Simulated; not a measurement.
# BN: what the fields show

The calculation's input:

```
crystal:
  lattice:
    - [0.0, 1.7450556645, 1.7450556645]
    - [1.7450556645, 0.0, 1.7450556645]
    - [1.7450556645, 1.7450556645, 0.0]
  atoms:
    - { symbol: B, position: [0.0, 0.0, 0.0] }
    - { symbol: "N", position: [0.25, 0.25, 0.25] }
basis:
  ecutwfc: 420
kpoints:
  mp_grid: { grid: [12, 12, 12] }
hamiltonian:
  xc: pbe
scf:
  occupations: { method: fixed }
output:
  forces: true
  stress: true
  eigenvalues: true
  write_density: true
  write_potential: true
  elf: true
  volumetric_format: npy
relax:
  adjacent_minimum: "off"
  f_tol: 0.002
  max_steps: 60
  cell: { stress_tol: 0.02595, p_target: 51.9 }
```

Command:

```sh
dft run input.yaml --threads 1 --pin off --max-ram 2560MiB --backend cpu --events-out ev --progress --plain --runs-dir out
```

Below, planes, directions and counts refer to the conventional cell (a = 3.49 Å, b = 3.49 Å, c = 3.49 Å, α = 90.00°, β = 90.00°, γ = 90.00°).

The fields are those of the relaxed geometry.

Space group F-43m; computed pressure about 52 GPa in this cell.

Level of theory: DFT PBE, scalar-relativistic, plane waves, PAW.

The density is the valence pseudo-density of a PAW calculation; it isn't the true density close to the nuclei.

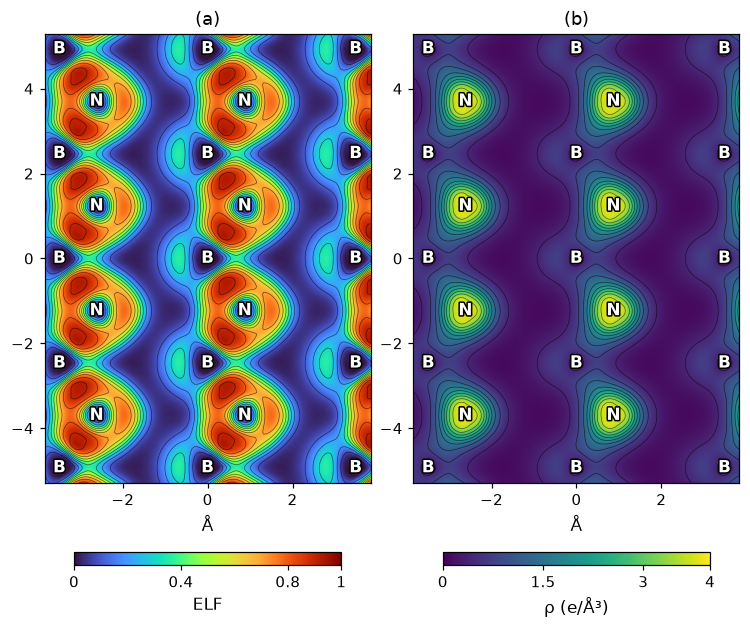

Figure 1. (a) electron localisation function; (b) valence pseudo-density on the (110) plane of the conventional cell.

What does the map show?

Answer. The plane passes through B and N nuclei.
B–N (1.51 Å): the density is about 1.6 e/Å³ at the midpoint; the ELF peaks at about 0.95 between the atoms; a polar covalent bond.
Between the atoms the lowest density in this plane is 0.1 e/Å³.

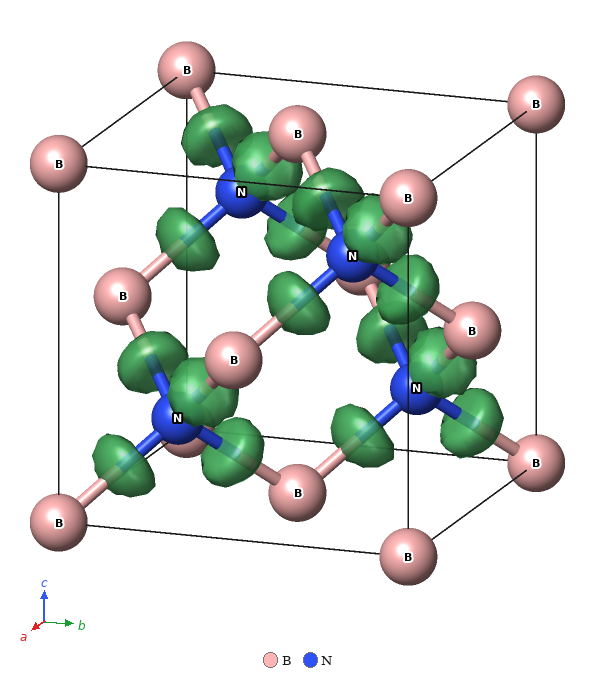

Figure 2. Isosurface of the electron localisation function at 0.85 (green), seen slightly off an axis. Only the valence region is drawn (cores and ρ < 0.01 e/Å³ removed). Sticks mark near contacts.

Describe the localisation domains.

Answer. At this value the surface marks out 16 regions between bonded B–N atoms (shared pairs), counted in one cell of 8 atoms. Any copies at cell faces, edges or corners count once.

Does the calculation make it a metal, or give it a gap?

Answer. It is gapped, with a Kohn–Sham gap of 4.6 eV on the k-point mesh, an upper bound to the gap of this method.

Timing: the PBE cell relaxation behind this (2 atoms in its input) needed 3 s (wall time) on one thread of Intel Xeon Platinum 8259CL (Skylake/Cascade Lake), with a peak memory of 0.32 GiB. The host was shared with other jobs. The program was a development build.
